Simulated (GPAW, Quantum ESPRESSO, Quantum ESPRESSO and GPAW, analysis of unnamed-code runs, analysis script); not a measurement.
## Do two programs agree on Ge_Al in AlN (P6_3mc)? (Quantum ESPRESSO and GPAW)

How far apart do two plane-wave programs put the levels and formation energies of Ge_Al in AlN (P6_3mc)? Both take a cell of 72 host atoms with 1 Al taken out and 1 Ge put in.

Method: two programs on one cell, in Quantum ESPRESSO and GPAW.

## Step 1: Starting point

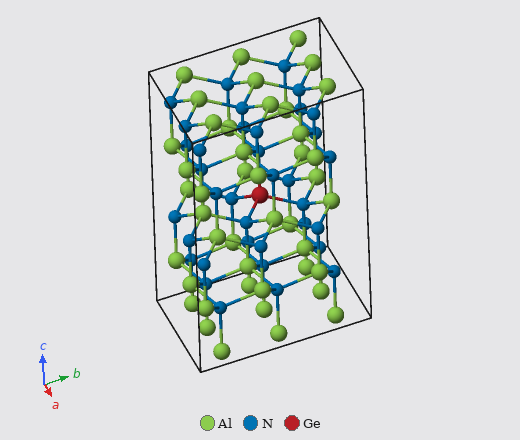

Start, viewed slightly off an axis; aluminium green, nitrogen blue, germanium red. Some periodic images of atoms are drawn too.

The cell holds 72 atoms: 35 Al, 36 N and 1 Ge. Cell: a = 9.345 Å, b = 9.345 Å, c = 9.978 Å, α = 90.0°, β = 90.0°, γ = 120.0°. It derives from AlN (space group P6_3mc). Nearest the centre at fractional (0.444, 0.556, 0.500): Ge34 at 0.00 Å, N11 at 1.89 Å, N43 at 1.89 Å, N35 at 1.89 Å, N40 at 1.90 Å, Al9 at 3.08 Å, Al13 at 3.08 Å, Al41 at 3.08 Å.

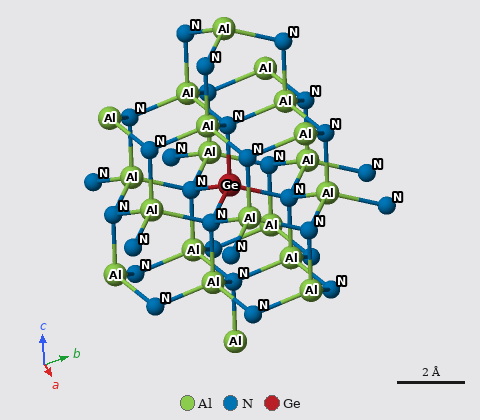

The atoms within 5 Å of the centre.

As a file:

```xyz
72
Lattice="9.3450 0.0000 0.0000 -4.6725 8.0930 0.0000 0.0000 0.0000 9.9778" Properties=species:S:1:pos:R:3 pbc="T T T"
Al    1.5575    0.8992    2.4901
Al    0.0000    1.7984    4.9845
N     1.5575    0.8992    4.3946
N     0.0000    1.7984    1.9002
Al    1.5575    0.8992    7.4790
Al    0.0000    1.7984    9.9734
N     1.5575    0.8992    9.3835
N     0.0000    1.7984    6.8891
Al    0.0000    3.5969    2.4901
Al   -1.5575    4.4961    4.9845
N     0.0000    3.5969    4.3946
N    -1.5575    4.4961    1.9002
Al    0.0000    3.5969    7.4790
Al   -1.5575    4.4961    9.9734
N     0.0000    3.5969    9.3835
N    -1.5575    4.4961    6.8891
Al   -1.5575    6.2945    2.4901
Al   -3.1150    7.1938    4.9845
N    -1.5575    6.2945    4.3946
N    -3.1150    7.1938    1.9002
Al   -1.5575    6.2945    7.4790
Al   -3.1150    7.1938    9.9734
N    -1.5575    6.2945    9.3835
N    -3.1150    7.1938    6.8891
Al    4.6725    0.8992    2.4901
Al    3.1150    1.7984    4.9845
N     4.6725    0.8992    4.3946
N     3.1150    1.7984    1.9002
Al    4.6725    0.8992    7.4790
Al    3.1150    1.7984    9.9734
N     4.6725    0.8992    9.3835
N     3.1150    1.7984    6.8891
Al    3.1150    3.5969    2.4901
Ge    1.5575    4.4961    4.9845
N     3.1150    3.5969    4.3946
N     1.5575    4.4961    1.9002
Al    3.1150    3.5969    7.4790
Al    1.5575    4.4961    9.9734
N     3.1150    3.5969    9.3835
N     1.5575    4.4961    6.8891
Al    1.5575    6.2945    2.4901
Al    0.0000    7.1938    4.9845
N     1.5575    6.2945    4.3946
N     0.0000    7.1938    1.9002
Al    1.5575    6.2945    7.4790
Al    0.0000    7.1938    9.9734
N     1.5575    6.2945    9.3835
N     0.0000    7.1938    6.8891
Al    7.7875    0.8992    2.4901
Al    6.2300    1.7984    4.9845
N     7.7875    0.8992    4.3946
N     6.2300    1.7984    1.9002
Al    7.7875    0.8992    7.4790
Al    6.2300    1.7984    9.9734
N     7.7875    0.8992    9.3835
N     6.2300    1.7984    6.8891
Al    6.2300    3.5969    2.4901
Al    4.6725    4.4961    4.9845
N     6.2300    3.5969    4.3946
N     4.6725    4.4961    1.9002
Al    6.2300    3.5969    7.4790
Al    4.6725    4.4961    9.9734
N     6.2300    3.5969    9.3835
N     4.6725    4.4961    6.8891
Al    4.6725    6.2945    2.4901
Al    3.1150    7.1938    4.9845
N     4.6725    6.2945    4.3946
N     3.1150    7.1938    1.9002
Al    4.6725    6.2945    7.4790
Al    3.1150    7.1938    9.9734
N     4.6725    6.2945    9.3835
N     3.1150    7.1938    6.8891
```

Known beforehand: the electronic dielectric constant, (4.51, 4.51, 4.73) along x, y and z, and the static one, (8.19, 8.19, 9.69) along x, y and z, from a response run on this crystal (DFPT, PBEsol, ph.x of Quantum ESPRESSO) at that run's own cell.

The cell's shortest repeat is 9.3 Å.

## Step 2: Quantum ESPRESSO: the charge states

Each charge needs its own total energy at its own relaxed structure. The first state starts from small random displacements of the atoms near the defect, and the others from the structure of a charge already relaxed. A uniform background keeps charged cells neutral.

Method: Quantum ESPRESSO plane-wave DFT, PBEsol, GBRV 1.5 PBEsol potentials. One state in full; the table below says how the others differ.

Input file pw.in:

```
&CONTROL
  calculation = 'relax'
  prefix = 'pwscf'
  outdir = './tmp'
  pseudo_dir = './pseudo'
  tprnfor = .true.
  disk_io = 'low'
  nstep = 70
  forc_conv_thr = 0.00097
  etot_conv_thr = 0.0001
/
&SYSTEM
  ibrav = 0
  nat = 72
  ntyp = 3
  ecutwfc = 40
  ecutrho = 324
  nbnd = 153
  occupations = 'fixed'
  tot_charge = 1
  nosym = .true.
/
&ELECTRONS
  conv_thr = 7d-08
  electron_maxstep = 100
  mixing_beta = 0.5
/
&IONS
  ion_dynamics = 'bfgs'
/
ATOMIC_SPECIES
Al    26.9815 al_pbesol_v1.uspp.F.UPF
N     14.0070 n_pbesol_v1.2.uspp.F.UPF
Ge    72.6300 ge_pbesol_v1.4.uspp.F.UPF
CELL_PARAMETERS angstrom
   9.3449669907   -0.0000000009    0.0000000000
  -4.6724836458    8.0929788935    0.0000000000
   0.0000000000    0.0000000000    9.9778323650
ATOMIC_POSITIONS crystal
Al     0.2222222234    0.1111111100    0.2495607639
Al     0.1070229765    0.2162025659    0.5000630502
[... 6 atom lines left out ...]
Al     0.2183327059    0.4384132943    0.2502757088
[... 1 atom line left out ...]
N      0.2262472483    0.4431637075    0.4426617898
[... 1 atom line left out ...]
Al     0.2176820312    0.4445646094    0.7470036959
[... 12 atom lines left out ...]
Al     0.4497689081    0.2272389574    0.4982967558
[... 7 atom lines left out ...]
Ge     0.4489265809    0.5600133131    0.5023147814
N      0.5499119382    0.4395211955    0.4409720979
N      0.4410439568    0.5498124613    0.1922188314
Al     0.5610074155    0.4486422348    0.7514730974
[... 2 atom lines left out ...]
N      0.4477290743    0.5590309676    0.6865577399
Al     0.5515219811    0.7743007336    0.2460199580
[... 1 atom line left out ...]
N      0.5600225678    0.7820050355    0.4375242706
[... 1 atom line left out ...]
Al     0.5571256563    0.7735954759    0.7482022210
[... 26 atom lines left out ...]
N      0.7777777767    0.8888888900    0.6904392361
K_POINTS crystal
1
0.25 0.25 0.25 1.0
```

Input file pp_potential.in:

```
&INPUTPP
  prefix = 'pwscf'
  outdir = './tmp'
  filplot = 'potential.dat'
  plot_num = 11
/
&PLOT
  nfile = 1
  filepp(1) = 'potential.dat'
  iflag = 3
  output_format = 6
  fileout = 'potential.cube'
/
```

The run is started by

```console
$ OMP_NUM_THREADS=1 mpirun -n 4 pw.x -in pw.in > pw.out
$ OMP_NUM_THREADS=1 mpirun -n 4 pp.x -in pp_potential.in > pp_potential.out
```

Output:

```text
[shortened: banners, details of potentials and solvers, and blank lines are left out]
     one sub-group per band group will be used
     scalapack distributed-memory algorithm (size of sub-group:  2*  2 procs)
     bravais-lattice index     =            0
     lattice parameter (alat)  =      17.6594  a.u.
     unit-cell volume          =    5092.3587 (a.u.)^3
     number of atoms/cell      =           72
     number of atomic types    =            3
     number of electrons       =       298.00
     number of Kohn-Sham states=          153
     kinetic-energy cutoff     =      40.0000  Ry
     charge density cutoff     =     324.0000  Ry
     scf convergence threshold =      7.0E-08
     mixing beta               =       0.5000
     number of iterations used =            8  plain     mixing
     energy convergence thresh.=      1.0E-04
     force convergence thresh. =      9.7E-04
     Exchange-correlation= SLA  PW   PSX  PSC
                           (   1   4  10   8   0   0   0)
[...]
total energy              =   -1178.07123846 Ry
     estimated scf accuracy    <          5.4E-09 Ry
     iteration #  6     ecut=    40.00 Ry     beta= 0.50
[...]
k = 0.2500 0.4330 0.2341 ( 21770 PWs)   bands (ev):
   -16.6341 -16.6317 -16.6306 -16.5282 -16.5250  -8.3287  -7.6260  -7.4166
[...]
highest occupied, lowest unoccupied level (ev):     6.8806   11.8766
!    total energy              =   -1178.07123846 Ry
     estimated scf accuracy    <          3.8E-10 Ry
[...]
convergence has been achieved in   6 iterations
     Forces acting on atoms (cartesian axes, Ry/au):
     atom    1 type  1   force =     0.00014496    0.00026597   -0.00001087
[...]
Total force =     0.003495     Total SCF correction =     0.000029
[...]
bfgs converged in   9 scf cycles and   8 bfgs steps
[...]
End of BFGS Geometry Optimization
     Final energy             =   -1178.0712384595 Ry
[...]
ATOMIC_POSITIONS (crystal)
Al               0.2220513948        0.1106126843        0.2491598837
[...]
JOB DONE.
```

Wall time 8 min (4 MPI ranks of Arm Neoverse V1, shared host); peak memory 2.1 GiB.

The runs, on 4 MPI ranks of Arm Neoverse V1, shared host:

```csv
charge,moment held (μB),k-points,occupations,outcome,force calls,largest force component (eV/Å),time
+1,no spin,"one point at (¼, ¼, ¼)",fixed,converged,9,0.022,8 min
0,1,"one point at (¼, ¼, ¼)",fixed,converged,15,0.019,28 min
```

## Step 3: GPAW: the charge states

Each charge needs its own total energy at its own relaxed structure. GPAW starts from the structures that Quantum ESPRESSO relaxed in the same cell. A uniform background keeps charged cells neutral.

Method: GPAW plane-wave PAW DFT, PBEsol. One state in full; the table below says how the others differ.

Input file run.py:

```python
import numpy as np
from ase.io import read, write
from ase.parallel import parprint, world
from gpaw import GPAW, PW
from gpaw import setup_paths
from ase.optimize import BFGS

setup_paths.insert(0, '.')
atoms = read('POSCAR')
calc = GPAW(mode=PW(550),
            xc='PBEsol',
            kpts=[[0.25, 0.25, 0.25]],
            charge=1,
            occupations={'name': 'fermi-dirac', 'width': 0.001},
            nbands=152,
            convergence={'density': 1e-05, 'forces': 0.001},
            maxiter=150,
            symmetry='off',
            txt='gpaw.txt')
atoms.calc = calc
opt = BFGS(atoms, trajectory='relax.traj', logfile='-')
done = opt.run(fmax=0.025, steps=80)
parprint('Converged:', done)
energy = atoms.get_potential_energy()
forces = atoms.get_forces()
parprint(f'Energy: {energy:.6f} eV, largest force {np.linalg.norm(forces, axis=1).max():.4f} eV/A')
calc.write('gs.gpw')
write('final.xyz', atoms)
for s in range(calc.get_number_of_spins()):
    parprint('Levels (eV), spin', s, calc.get_eigenvalues(kpt=0, spin=s)[-16:].round(3))
field = calc.get_electrostatic_potential()
if world.rank == 0:
    np.save('potential.npy', field)
field = calc.get_pseudo_density()
if world.rank == 0:
    np.save('density.npy', field)
```

Input file POSCAR:

```
Al N  Al N  Al N  Al N  Al N  Al N  Al N  Al N  Al Ge N  Al N  Al N  Al N  Al N  Al N  Al N  Al N  Al N  Al N 
 1.0000000000000000
     9.3449669903622752   -0.0000000007526565    0.0000000000000000
    -4.6724836453524281    8.0929788937138198    0.0000000000000000
    -0.0000000000000000   -0.0000000000000000    9.9778323648025804
 Al  N   Al  N   Al  N   Al  N   Al  N   Al  N   Al  N   Al  N   Al  Ge  N   Al  N   Al  N   Al  N   Al  N   Al  N   Al  N   Al  N   Al  N   Al  N  
   2   2   2   2   2   2   2   2   2   2   2   2   2   2   2   2   1   1   2   2   2   2   2   2   2   2   2   2   2   2   2   2   2   2   2   2   2
Direct
  0.2220513948036508  0.1106126842597891  0.2491598836625024
  0.1097871523368500  0.2192636283377418  0.5005394696429316
[... 6 atom lines left out ...]
  0.2217725374353295  0.4438363299677113  0.2463022831843041
[... 1 atom line left out ...]
  0.2241926162180615  0.4456460265245017  0.4404331641743174
[... 1 atom line left out ...]
  0.2190516414847102  0.4428474184936451  0.7511520658597016
[... 19 atom lines left out ...]
  0.5557327497077226  0.4442524310116562  0.2462461359051100
  0.4444015337468065  0.5558276720529884  0.5002170676853317
  0.5544348752750515  0.4461024289062747  0.4404213396691322
  0.4444248774721996  0.5551329080629799  0.1907886198048064
  0.5574512951781188  0.4430707654450068  0.7512863024032815
[... 2 atom lines left out ...]
  0.4448453010185828  0.5557087206585937  0.6890239723551055
  0.5555410530601587  0.7778869660804620  0.2462375626479321
[... 1 atom line left out ...]
  0.5544951692206870  0.7759896173389752  0.4403412689967702
[... 1 atom line left out ...]
  0.5573355721985025  0.7812672224759856  0.7512924111721231
[... 26 atom lines left out ...]
  0.7779274697921773  0.8887593109509790  0.6901943111648160
```

The run is started by

```console
$ gpaw-setup -f PBEsol Al Ge N
$ OMP_NUM_THREADS=1 mpirun -n 4 gpaw python run.py > stdout
```

Output:

```text
[shortened: banners, details of potentials and solvers, and blank lines are left out]
Input parameters:
  mode=PW(ecut=550.0),
  charge=1,
  convergence={'density': 1e-05, 'forces': 0.001},
  kpts=KPoints(kpts=array([[0.25, 0.25, 0.25]])),
  maxiter=150,
  nbands=152,
  occupations=Occupations(name='fermi-dirac', width=0.001),
  symmetry=Symmetry(point_group=False, time_reversal=False),
  xc=XC(name='PBEsol')
Atoms  # Å, Bohr magnetons
|    | symbol |         x |        y |        z |    initial magnetic moments |
|  0 |     Al |  1.558227 | 0.895186 | 2.486076 | ( 0.0000,  0.0000,  0.0000) |
[...]
Unit cell  # Å
| periodic |         x |         y |        z |  lengths |     angles |
|      yes |  9.344967 | -0.000000 | 0.000000 | 9.344967 |  90.000000 |
|      yes | -4.672484 |  8.092979 | 0.000000 | 9.344967 |  90.000000 |
|      yes | -0.000000 | -0.000000 | 9.977832 | 9.977832 | 120.000001 |
Number of symmetries: 1
[...]
Fermi level: 6.862
[...]
| band index |      eig [eV] | occ [0-2] |
|          0 |        -9.361 |     2.000 |
[...]
Gap: 4.989 eV
[...]
Forces  # eV/Ang
|        x |        y |        z |
|  0.00375 |  0.00816 | -0.00244 |  # Al   0
[...]
SCF iterations
|iter     | |      energy | eigst |  dens |force |
[...]
Converged in 8 steps
[...]
Energy contributions relative to reference atoms: (reference = -340845.153608)
Energy contributions:
  Kinetic:         531.273477
  Coulomb:        -462.179669
  Zero:             -1.804744
  External:          0.000000
  Xc:             -625.586518
  Entropy:          -0.000000
[...]
Free energy:    -558.297455
  Extrapolated:   -558.297455
[...]
Fermi level: 6.862
[...]
| band index |      eig [eV] | occ [0-2] |
|          0 |        -9.359 |     2.000 |
[...]
Gap: 4.964 eV
[...]
Forces  # eV/Ang
|        x |        y |        z |
| -0.00049 |  0.00324 | -0.00025 |  # Al   0
[key lines of the parts left out:]
dipole moment: (1.930759, 4.432494, 155.056842)  # |e|*Ang
```

The runs, on 4 MPI ranks of Arm Neoverse V1, shared host:

```csv
charge,moment held (μB),k-points,occupations,outcome,force calls,largest force component (eV/Å)
+1,no spin,"one point at (¼, ¼, ¼)",0.001 eV wide,converged,3,0.016
0,1,"one point at (¼, ¼, ¼)",0.001 eV wide,converged,3,0.018
```

## Step 4: Corrections

A charged cell interacts with its periodic copies and the background. The energy of a point charge, screened by the host's static dielectric constant, removes the leading part. The potential at far atoms (Gaussian weight of 0.7 Å), less the host's and less the model's, gives a shift, which enters times the charge. Each program has its own host run, band edges and elemental references.

Quantum ESPRESSO, by state, in eV:

```csv
charge,moment (μB),"energy over the host, electrons at the valence top",point-charge term,shift at far sites,its spread,correction
+1,0,-2809.60,0.261,0.100,0.023,0.360
0,1,-2805.09,0.000,0.107,0.027,0.000
```

GPAW, by state, in eV:

```csv
charge,moment (μB),"energy over the host, electrons at the valence top",point-charge term,shift at far sites,its spread,correction
+1,0,-0.503,0.261,0.043,0.024,0.304
0,1,3.925,0.000,0.048,0.028,0.000
```

## Step 5: Side by side

Gap and levels in eV, each from its own valence top; in brackets without the correction:

```csv
program,gap,(+1/0)
Quantum ESPRESSO,4.075,4.153 (4.513)
GPAW,4.046,4.125 (4.428)
```

Formation energies in eV, Fermi level at the valence top, the exchanged atoms taken from or given to their elements:

```csv
charge,Quantum ESPRESSO,GPAW,difference
+1,0.678,0.626,-0.052
0,4.831,4.751,-0.080
```

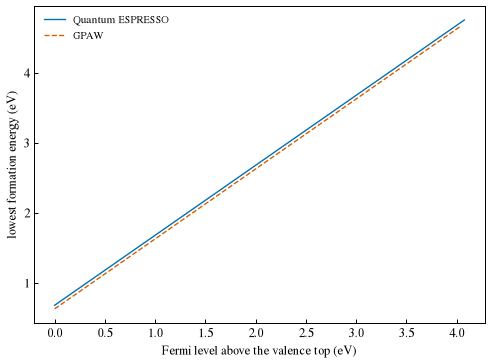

Lowest formation energy against the Fermi level, by program.

## Step 6: Summary of results

| Property | Result |
| --- | --- |
| difference in the gap | 0.029 eV |
| largest difference in a level | 0.028 eV |
| largest difference in a formation energy | 0.080 eV |

**Reading.** The corrected levels differ by at most 0.028 eV, the gaps by 0.029 eV and the formation energies by 0.080 eV. Quantum ESPRESSO gives no stable level inside the gap between charges 0 and +1 (the lowest state changes at (+1/0) 4.15 eV), in a gap of 4.08 eV. GPAW gives no stable level inside the gap between charges 0 and +1 (the lowest state changes at (+1/0) 4.12 eV), in a gap of 4.05 eV. From the first structures the second relaxations gained at most 0.001 eV. Uncorrected, the levels differ by up to 0.09 eV, since the programs set the zero of the potential differently; the shift at far sites takes that out. The remarks that follow take the numbers of Quantum ESPRESSO. Of the steps between neighbouring charges, (+1/0) (4.15 eV) lies outside the gap. Where such a step puts a carrier into a host band, it costs more at these k-points than at the band edge (no band-filling term is applied), and its value means little; where the carrier stays bound, the too small gap or a large relaxation puts the step outside. At this k-point the host supercell misses the unit cell's energy on a dense mesh by 0.016 eV an atom, so the levels may move on a mesh. Under N-rich conditions the lowest formation energy of the charges run is negative for Fermi levels from 0.00 to 2.30 eV. The foreign element is taken from its own standard phase; compounds that it forms with the host's elements would lower its chemical potential, for oxides and fluorides by several eV, and raise these energies as much. Where the chemical potentials rest on the N2 molecule, as in the limit rich in that element, it is taken at 0 K, with no correction of the binding and no zero-point energy. Core time for the states listed: 2.4 h with Quantum ESPRESSO, the first from displaced ideal sites and the others chained to it, on shared hosts. Agreement tests the programs, not the model: both share the functional, the cell, the sampling and the correction. Limits: one k-point off the zone centre stands for the whole zone; PBEsol makes the gap too small and tends to spread out bound carriers.

[Logs are printed without paths, hosts, clocks, repeated set-up lines and the standing remarks that a program may print on its own settings, such as how far it seeks lower states.]

[Hosts, paths, dates, database ids (printed as entryN), source tags and the programs' standing remarks are cut or masked in the printed files.]

[Where a table of states has a column of steps, it counts the stored structures, which are thinned; the runs took as many ionic steps or more.]

[For some hosts the program warned that the k-mesh of the response run may be too coarse for force constants and the static dielectric constant; such warnings are not shown here.]

[This study's Quantum ESPRESSO runs used version 7.5.]
